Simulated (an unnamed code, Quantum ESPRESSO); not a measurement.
# AlP (F-43m): third-order response, part 2 of 3

Wanted: vibrational spectra of AlP (F-43m) from linear and non-linear response.

Quantum ESPRESSO 8.0 development, patched; DFT LDA, scalar-relativistic, plane waves, PseudoDojo norm-conserving pseudopotentials.

So far. Step 2 (A probe with smearing): A gap of 1.4 eV opens on this mesh, so the crystal is taken as an insulator; the start stands at -1.1 GPa. Step 4 (Self-consistent run for the response): The cell stands at -0.002 GPa, close enough for phonons. The relaxed cell has a = 5.427 Å (conventional setting).

The database entry behind the starting cell differs from later determinations by our own check (0.1 to 0.3 % short, probably kX units), so it need not match the best structure at ambient conditions.

### 5. Linear response at Γ

At q = 0 one unit cell holds all displacements; symmetry groups them into irreducible representations that are solved one by one. The response to a field gives ε∞ and the Born charges, which polar modes need. Third-order response adds the Raman tensors.

ph.in

```
phonons
 &inputph
    prefix='x',
    outdir='./tmp',
    fildyn='g.dyn',
    tr2_ph=1.0d-18,
    epsil=.true.,
    lraman=.true.,
    elop=.true.,
 /
0.000000000000 0.000000000000 0.000000000000
```

Command:

```
> OMP_NUM_THREADS=1 mpirun -n 2 ph.x -nk 2 -in ph.in > ph.out
```

What it wrote:

```text
[banners, grids, parts of the stress and lines that vanish by symmetry left out]
[banner, memory and clock lines left out]
Program PHONON v.8.0dev

     Dynamical matrices for q-points given in input
     (   1q-points):
       N         xq(1)         xq(2)         xq(3)
       1   0.000000000   0.000000000   0.000000000

     ./tmp/x.save/

     IMPORTANT: XC functional enforced from input :
     Exchange-correlation= PW
                           (   1   4   0   0   0   0   0)
     Any further DFT definition will be discarded
     Please, verify this is what you really want

     G-vector sticks info

     Reading collected, re-writing distributed wavefunctions in ./tmp/

     Number and degeneracy of irreps per q-point
       N         xq(1)         xq(2)         xq(3)   N irreps
       1   0.000000000   0.000000000   0.000000000       2
        3   3

     Calculation of q =    0.0000000   0.0000000   0.0000000

     phonons

     bravais-lattice index     =            0
     lattice parameter (alat)  =       7.2512  a.u.
     unit-cell volume          =     269.5934 (a.u.)^3
     number of atoms/cell      =            2
     number of atomic types    =            2
     kinetic-energy cut-off    =      48.0000  Ry
     charge density cut-off    =     192.0000  Ry
     convergence threshold     =      1.0E-18
     beta                      =       0.7000
     number of iterations used =            4
     Exchange-correlation= PW
                           (   1   4   0   0   0   0   0)

     celldm(1)=    7.25117  celldm(2)=    0.00000  celldm(3)=    0.00000
     celldm(4)=    0.00000  celldm(5)=    0.00000  celldm(6)=    0.00000

     crystal axes: (cart. coord. in units of alat)
               a(1) = ( -0.7071  0.0000  0.7071 )
               a(2) = (  0.0000  0.7071  0.7071 )
               a(3) = ( -0.7071  0.7071  0.0000 )

     reciprocal axes: (cart. coord. in units 2 pi/alat)
               b(1) = ( -0.7071 -0.7071  0.7071 )
               b(2) = (  0.7071  0.7071  0.7071 )
               b(3) = ( -0.7071  0.7071 -0.7071 )

     Atoms inside the unit cell:

     Cartesian axes

     site n.  atom      mass           positions (alat units)
        1  Al     26.9815   tau(    1) = (    0.00000    0.00000    0.00000  )
        2  P      30.9738   tau(    2) = (   -0.35355    0.35355    0.35355  )

     Computing dynamical matrix for
                    q = (   0.0000000   0.0000000   0.0000000 )

     25 Sym.Ops. (with q -> -q+G )

     G cutoff =  255.7159  (  12039 G-vectors)     FFT grid: ( 32, 32, 32)
     number of k points=    29
                       cart. coord. in units 2pi/alat
        k(    1) = (   0.0000000   0.0000000   0.0000000), wk =   0.0039062
        k(    2) = (  -0.0883883   0.0883883  -0.0883883), wk =   0.0312500
        k(    3) = (  -0.1767767   0.1767767  -0.1767767), wk =   0.0312500
        [... further k-points left out ...]

     PseudoPot. # 1 for Al read from file:
     ./pseudo/Al.upf
     Pseudo is Norm-conserving + core correction, Zval =  3.0

     PseudoPot. # 2 for P  read from file:
     ./pseudo/P.upf
     Pseudo is Norm-conserving + core correction, Zval =  5.0

     Mode symmetry, T_d (-43m)  point group:

     Electric field:
     Dielectric constant
     Born effective charges as d Force / d E
     Raman tensor
     Electro-optic tensor

     Atomic displacements:
     There are    2 irreducible representations

     Representation     1      3 modes -  To be done

     Representation     2      3 modes -  To be done

     Alpha used in Ewald sum =   2.0000

     Electric Fields Calculation

     The passes end when |ddv_scf|^2 is under  1.7E-19 (on this mesh; tr2_ph alone asks  1.0E-18)

      iter #   1   av.it.:   6.9
      thresh= 1.000E-02 alpha_mix =  0.700 |ddv_scf|^2 =  6.177E-07

      [... iterations left out ...]
      iter #   8   av.it.:  11.3
      thresh= 8.094E-11 alpha_mix =  0.700 |ddv_scf|^2 =  2.235E-20

     End of electric fields calculation

          Dielectric constant in cartesian axis

          (       8.558637189       0.000000000      -0.000000000 )
          (       0.000000000       8.558637189      -0.000000000 )
          (      -0.000000000      -0.000000000       8.558637189 )

          Effective charges (d Force / dE) in cartesian axis without acoustic sum rule applied (asr)

           atom    1  Al    Mean Z*:        2.19406
      Ex  (        2.19406       -0.00000        0.00000 )
      Ey  (       -0.00000        2.19406        0.00000 )
      Ez  (        0.00000        0.00000        2.19406 )
           atom    2  P     Mean Z*:       -2.24524
      Ex  (       -2.24524        0.00000       -0.00000 )
      Ey  (        0.00000       -2.24524       -0.00000 )
      Ez  (        0.00000        0.00000       -2.24524 )

          Effective charges Sum: Mean:       -0.05118
             -0.05118        0.00000        0.00000
              0.00000       -0.05118        0.00000
             -0.00000       -0.00000       -0.05118

          Effective charges (d Force / dE) in cartesian axis with asr applied:
           atom    1  Al    Mean Z*:        2.21965
      E*x (        2.21965       -0.00000        0.00000 )
      E*y (       -0.00000        2.21965        0.00000 )
      E*z (       -0.00000       -0.00000        2.21965 )
           atom    2  P     Mean Z*:       -2.21965
      E*x (       -2.21965        0.00000       -0.00000 )
      E*y (        0.00000       -2.21965       -0.00000 )
      E*z (        0.00000        0.00000       -2.21965 )

     Calling punch_plot_e
     Writing on file  drho

     Computing Pc [DH,Drho] |psi>

     Derivative coefficient:  0.001000    Threshold: 1.00E-12
     Message from routine dhdrhopsi:
     some bands at k + dk did not converge to eth_ns: the Raman tensors may be inaccurate, compare with a run at another eth_ns or dek
     Non-scf  u_k: avg # of iterations = 20.8
     Non-scf Du_k: avg # of iterations = 26.7

          Dielectric constant from finite-differences

          (       8.558120908      -0.000000000      -0.000000000 )
          (      -0.000000000       8.558120908       0.000000000 )
          (       0.000000000       0.000000000       8.558120908 )

              Electro-optic tensor is defined as
            the derivative of the dielectric tensor
              with respect to one electric field
                 units are Rydberg a.u.

            to obtain the static chi^2 multiply by 1/2

            to convert to pm/Volt multiply per 2.7502

          Electro-optic tensor in cartesian axis:

          (      -0.000000000      -0.000000000       0.000000000 )
          (      -0.000000000      -0.000000000     -31.065749134 )
          (      -0.000000000     -31.065749134       0.000000000 )

          (      -0.000000000      -0.000000000     -31.065749134 )
          (      -0.000000000      -0.000000000      -0.000000000 )
          (     -31.065749134      -0.000000000      -0.000000000 )

          (       0.000000000     -31.065749134       0.000000000 )
          (     -31.065749134       0.000000000      -0.000000000 )
          (       0.000000000       0.000000000       0.000000000 )

          Electro-optic tensor: contribution #   1

          (       0.000000000       0.000000000      -0.000000000 )
          (       0.000000000       0.000000000     -30.897268826 )
          (       0.000000000     -30.897268826      -0.000000000 )

          (       0.000000000      -0.000000000     -30.897268826 )
          (      -0.000000000      -0.000000000      -0.000000000 )
          (     -30.897268826      -0.000000000       0.000000000 )

          (       0.000000000     -30.897268826      -0.000000000 )
          (     -30.897268826       0.000000000       0.000000000 )
          (      -0.000000000       0.000000000      -0.000000000 )

          Electro-optic tensor: contribution #   2

          (      -0.000000000       0.000000000      -0.000000000 )
          (      -0.000000000       0.000000000      -0.168480308 )
          (       0.000000000      -0.168480308      -0.000000000 )

          (       0.000000000      -0.000000000      -0.168480308 )
          (       0.000000000      -0.000000000      -0.000000000 )
          (      -0.168480308      -0.000000000       0.000000000 )

          (      -0.000000000      -0.168480308      -0.000000000 )
          (      -0.168480308      -0.000000000       0.000000000 )
          (      -0.000000000       0.000000000      -0.000000000 )

     Computing Second order response

      iter #   1   av.it.:  11.0
      thresh= 1.000E-02 alpha_mix =  0.700 |ddv_scf|^2 =  5.280E-06

      [... iterations left out ...]
      iter #  11   av.it.:  12.5
      thresh= 6.462E-11 alpha_mix =  0.700 |ddv_scf|^2 =  8.797E-21

          Raman tensor (au^-1) in cartesian axis

           atom      1
          (       0.000000000      -0.000000000      -0.000000000 )
          (       0.000000000      -0.000000000       0.733971826 )
          (      -0.000000000       0.733971826      -0.000000000 )

          (       0.000000000       0.000000000       0.733971826 )
          (       0.000000000       0.000000000       0.000000000 )
          (       0.733971826      -0.000000000      -0.000000000 )

          (      -0.000000000       0.733971826      -0.000000000 )
          (       0.733971826      -0.000000000      -0.000000000 )
          (      -0.000000000       0.000000000       0.000000000 )

           atom      2
          (       0.000000000       0.000000000       0.000000000 )
          (       0.000000000      -0.000000000      -0.740075793 )
          (       0.000000000      -0.740075793      -0.000000000 )

          (      -0.000000000       0.000000000      -0.740075793 )
          (      -0.000000000      -0.000000000       0.000000000 )
          (      -0.740075793      -0.000000000       0.000000000 )

          (       0.000000000      -0.740075793       0.000000000 )
          (      -0.740075793      -0.000000000       0.000000000 )
          (       0.000000000       0.000000000       0.000000000 )

     Raman tensor (A^2)

     atom #    1    pol.  1
      0.526025914810E-15     -0.526025914810E-15     -0.474441923659E-15
      0.641186563403E-15     -0.307697283914E-15      0.440941558526E+01
     -0.474441923659E-15      0.440941558526E+01     -0.180839904162E-14
     atom #    1    pol.  2
      0.164165440187E-14      0.359281275066E-15      0.440941558526E+01
      0.169323839302E-14      0.307697283914E-15      0.102625983404E-14
[...]
atom #    1    pol.  3
[...]
atom #    2    pol.  1
[...]
atom #    2    pol.  2
[...]
atom #    2    pol.  3
[...]
0.368457079656E-16      0.129711140999E-14      0.368457079656E-16

     Representation #   1 modes #   1   2   3

     Self-consistent Calculation

     The passes end when |ddv_scf|^2 is under  1.7E-19 (on this mesh; tr2_ph alone asks  1.0E-18)

      iter #   1   av.it.:   6.4
      thresh= 1.000E-02 alpha_mix =  0.700 |ddv_scf|^2 =  1.452E-07

      [... iterations left out ...]
      iter #   8   av.it.:  11.4
      thresh= 1.060E-10 alpha_mix =  0.700 |ddv_scf|^2 =  1.104E-20

     End of self-consistent calculation

     Convergence has been achieved

     Representation #   2 modes #   4   5   6

     Self-consistent Calculation

     The passes end when |ddv_scf|^2 is under  1.7E-19 (on this mesh; tr2_ph alone asks  1.0E-18)

      iter #   1   av.it.:   5.1
      thresh= 1.000E-02 alpha_mix =  0.700 |ddv_scf|^2 =  4.596E-09

      [... iterations left out ...]
      iter #   8   av.it.:  11.1
      thresh= 1.028E-10 alpha_mix =  0.700 |ddv_scf|^2 =  1.516E-20

     End of self-consistent calculation

     Convergence has been achieved

     Number of q in the star =    1
     List of q in the star:
          1   0.000000000   0.000000000   0.000000000

          Dielectric constant in cartesian axis

          (       8.558637189       0.000000000      -0.000000000 )
          (       0.000000000       8.558637189      -0.000000000 )
          (      -0.000000000      -0.000000000       8.558637189 )

          Effective charges (d Force / dE) in cartesian axis without acoustic sum rule applied (asr)

           atom    1  Al    Mean Z*:        2.19406
      Ex  (        2.19406       -0.00000        0.00000 )
      Ey  (       -0.00000        2.19406        0.00000 )
      Ez  (        0.00000        0.00000        2.19406 )
           atom    2  P     Mean Z*:       -2.24524
      Ex  (       -2.24524        0.00000       -0.00000 )
      Ey  (        0.00000       -2.24524       -0.00000 )
      Ez  (        0.00000        0.00000       -2.24524 )

          Effective charges Sum: Mean:       -0.05118
             -0.05118        0.00000        0.00000
              0.00000       -0.05118        0.00000
             -0.00000       -0.00000       -0.05118

          Effective charges (d Force / dE) in cartesian axis with asr applied:
           atom    1  Al    Mean Z*:        2.21965
      E*x (        2.21965       -0.00000        0.00000 )
      E*y (       -0.00000        2.21965        0.00000 )
      E*z (       -0.00000       -0.00000        2.21965 )
           atom    2  P     Mean Z*:       -2.21965
      E*x (       -2.21965        0.00000       -0.00000 )
      E*y (        0.00000       -2.21965       -0.00000 )
      E*z (        0.00000        0.00000       -2.21965 )

     Diagonalizing the dynamical matrix

     q = (    0.000000000   0.000000000   0.000000000 )

 **************************************************************************
     freq (    1) =      -0.012887 [THz] =      -0.429850 [cm-1]
     freq (    2) =      -0.012887 [THz] =      -0.429850 [cm-1]
     freq (    3) =      -0.012887 [THz] =      -0.429850 [cm-1]
     freq (    4) =      13.221448 [THz] =     441.020046 [cm-1]
     freq (    5) =      13.221448 [THz] =     441.020046 [cm-1]
     freq (    6) =      13.221448 [THz] =     441.020046 [cm-1]
 **************************************************************************

     Mode symmetry, T_d (-43m)  point group:

     freq (   1-   3) =         -0.4  [cm-1]   --> T_2  G_15 P_4   I+R
     freq (   4-   6) =        441.0  [cm-1]   --> T_2  G_15 P_4   I+R
```

This step gave:

| Quantity | Value |
| --- | --- |
| miss of the charge sum rule | 0.05118 e |
| largest acoustic frequency at the zone centre before the sum rule | -0.43 cm⁻¹ |
| highest optical zone-centre mode (no LO-TO term) | 441.0 cm⁻¹ |
| lowest optical zone-centre mode | 441.0 cm⁻¹ |
| mean high-frequency dielectric constant | 8.559 |
| largest Born charge in size (third of the trace) | 2.245 e |

Born charge (rows field, columns displacement), before the sum rule (e), principal values of the symmetric part by kind of site:

| atom | atoms with these values | low | middle | high | mean |
| --- | --- | --- | --- | --- | --- |
| Al1 | 1 | 2.19 | 2.19 | 2.19 | 2.19 |
| P2 | 1 | -2.25 | -2.25 | -2.25 | -2.25 |

In full for P2:

```
-2.25  0.00  0.00
 0.00 -2.25  0.00
 0.00  0.00 -2.25
```

High-frequency dielectric tensor:

```
8.56 0.00 0.00
0.00 8.56 0.00
0.00 0.00 8.56
```

The acoustic modes at Γ come out as far as 0.4 cm⁻¹ from zero, where they should vanish, a small numerical error; the Born charges miss their sum rule by 0.051 e, too much: mesh or cutoff is short for the field response.

### 6. Zone-centre analysis

A rigid shift of the crystal must cost nothing, but grids and finite bases break this; the acoustic sum rule is imposed before the matrix is diagonalised again. With Born charges the intensities follow, and the static dielectric tensor.

dynmat.in

```
 &input
    fildyn='g.dyn',
    asr='simple',
    fileig='dynmat.eig',
    lperm=.true.,
 /
```

Command:

```
> dynmat.x -in dynmat.in > dynmat.out
```

What it wrote:

```text
[banner, memory and clock lines left out]
Program DYNMAT v.8.0dev

     Reading Dynamical Matrix from file g.dyn
     ...Force constants read
     ...epsilon and Z* read
     ...Raman cross sections read
     A direction for q was not specified:TO-LO splitting will be absent

     Polarizability (A^3 units)
     multiply by 0.284128 for Clausius-Mossotti correction (not under assume_isolated = 'mt')
        24.029586    0.000000   -0.000000
         0.000000   24.029586   -0.000000
        -0.000000   -0.000000   24.029586

     IR activities are in (D/A)^2/amu units
     Raman activities are in A^4/amu units
     multiply Raman by 0.006517 for Clausius-Mossotti correction (not under assume_isolated = 'mt')

# mode   [cm-1]    [THz]      IR          Raman   depol.fact
    1     -0.00   -0.0000    0.0000         0.0005    0.7500
    2     -0.00   -0.0000    0.0000         0.0005    0.7500
    3      0.00    0.0000    0.0000         0.0005    0.7500
    4    441.02   13.2215    7.8826        28.5345    0.7500
    5    441.02   13.2215    7.8826        28.5345    0.7500
    6    441.02   13.2215    7.8826        28.5345    0.7500

Electronic dielectric permittivity tensor (relative, adimensional)
         8.558637    0.000000   -0.000000
         0.000000    8.558637   -0.000000
        -0.000000   -0.000000    8.558637

 ... with zone-center polar mode contributions
        10.722328   -0.000000    0.000000
        -0.000000   10.722328    0.000000
         0.000000    0.000000   10.722328
```

Read from the output:

```
mean static dielectric constant : 10.72
```

Unit eigenvectors of the mass-weighted matrix after the sum rule; no LO-TO term. Modes at Γ, with each element's share of the kinetic energy:

| mode | frequency (cm⁻¹) | symmetry | Al % | P % |
| --- | --- | --- | --- | --- |
| 1 | 0.0 | acoustic | 47 | 53 |
| 2 | 0.0 | acoustic | 47 | 53 |
| 3 | 0.0 | acoustic | 47 | 53 |
| 4 | 441.0 | T2 | 53 | 47 |
| 5 | 441.0 | T2 | 53 | 47 |
| 6 | 441.0 | T2 | 53 | 47 |

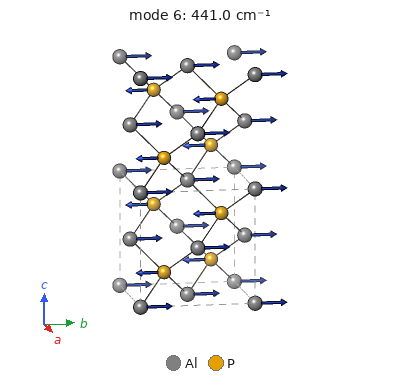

Displacement patterns of mode 6 at Γ; arrows are exaggerated. Bonds to atoms that aren't drawn are left out. 1×1×2 conventional cells are drawn. Some periodic images of atoms are drawn too.

Degenerate modes summed, no LO-TO term. Lines of the infrared spectrum (strongest = 100):

| position (cm⁻¹) | lines merged | label | IR intensity, relative |
| --- | --- | --- | --- |
| 441 | 3 | T2 | 100 |

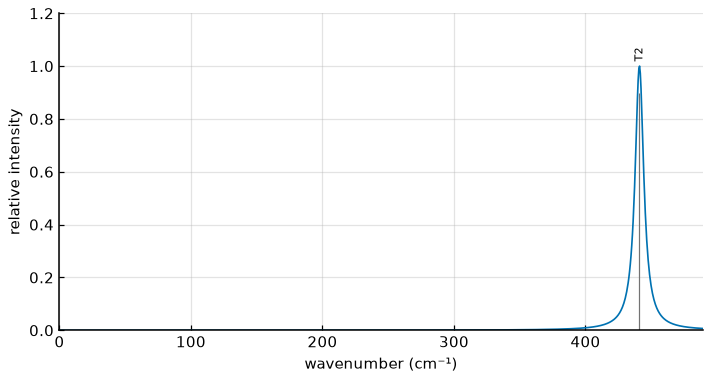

The infrared spectrum, broadened with Lorentzians of width 8 cm⁻¹; bars mark the lines.

Degenerate modes summed. Raman lines, with heights relative to the strongest:

| position (cm⁻¹) | lines merged | label | Raman activity, relative |
| --- | --- | --- | --- |
| 441 | 3 | T2 | 100 |

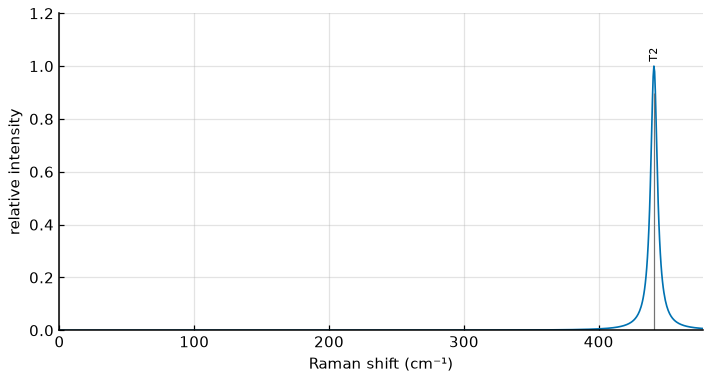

The Raman spectrum, broadened with Lorentzians of width 6 cm⁻¹; bars mark the lines.

Static dielectric tensor (ions relaxed, fixed cell):

```
10.72  0.00  0.00
 0.00 10.72  0.00
 0.00  0.00 10.72
```

The rule moves no optical mode by more than 0.1 cm⁻¹.

### 7. Sum rules set otherwise (asr crystal)

The rule can be imposed in more than one way; the choices should agree where the raw error is small.

dynmat.in

```
 &input
    fildyn='g.dyn',
    asr='crystal',
    fileig='dynmat.eig',
    lperm=.true.,
 /
```

Command:

```
> dynmat.x -in dynmat.in > dynmat.out
```

What it wrote:

```text
[banner, memory and clock lines left out]
Program DYNMAT v.8.0dev

     Reading Dynamical Matrix from file g.dyn
     ...Force constants read
     ...epsilon and Z* read
     ...Raman cross sections read
     Acoustic Sum Rule: || Z*(ASR) - Z*(orig)|| =    6.268078E-02
     Acoustic Sum Rule: ||dyn(ASR) - dyn(orig)||=    9.219002E-07
     A direction for q was not specified:TO-LO splitting will be absent

     Polarizability (A^3 units)
     multiply by 0.284128 for Clausius-Mossotti correction (not under assume_isolated = 'mt')
        24.029586    0.000000   -0.000000
         0.000000   24.029586   -0.000000
        -0.000000   -0.000000   24.029586

     IR activities are in (D/A)^2/amu units
     Raman activities are in A^4/amu units
     multiply Raman by 0.006517 for Clausius-Mossotti correction (not under assume_isolated = 'mt')

# mode   [cm-1]    [THz]      IR          Raman   depol.fact
    1      0.00    0.0000    0.0000         0.0005    0.7500
    2      0.00    0.0000    0.0000         0.0005    0.7500
    3      0.00    0.0000    0.0000         0.0005    0.7500
    4    441.02   13.2214    7.8826        28.5345    0.7500
    5    441.02   13.2214    7.8826        28.5345    0.7500
    6    441.02   13.2214    7.8826        28.5345    0.7500

Electronic dielectric permittivity tensor (relative, adimensional)
         8.558637    0.000000   -0.000000
         0.000000    8.558637   -0.000000
        -0.000000   -0.000000    8.558637

 ... with zone-center polar mode contributions
        10.722330    0.000000    0.000000
         0.000000   10.722330    0.000000
         0.000000    0.000000   10.722330
```

Zone-centre frequencies as printed; negative means imaginary. Modes:

| mode | frequency (cm⁻¹) |
| --- | --- |
| 1 | 0 |
| 2 | 0 |
| 3 | 0 |
| 4 | 441 |
| 5 | 441 |
| 6 | 441 |

Against the first rule no mode moves by more than 0.1 cm⁻¹.

(Continued in part 3 of 3.)

[Host names and launcher messages were left out of these logs when they were recorded.]

[Logs are printed without paths, hosts, clocks, repeated set-up lines and the standing remarks that a program may print on its own settings, such as how far it seeks lower states.]

[Hosts, paths, dates, database ids (printed as entryN), source tags and the programs' standing remarks are cut or masked in the printed files.]
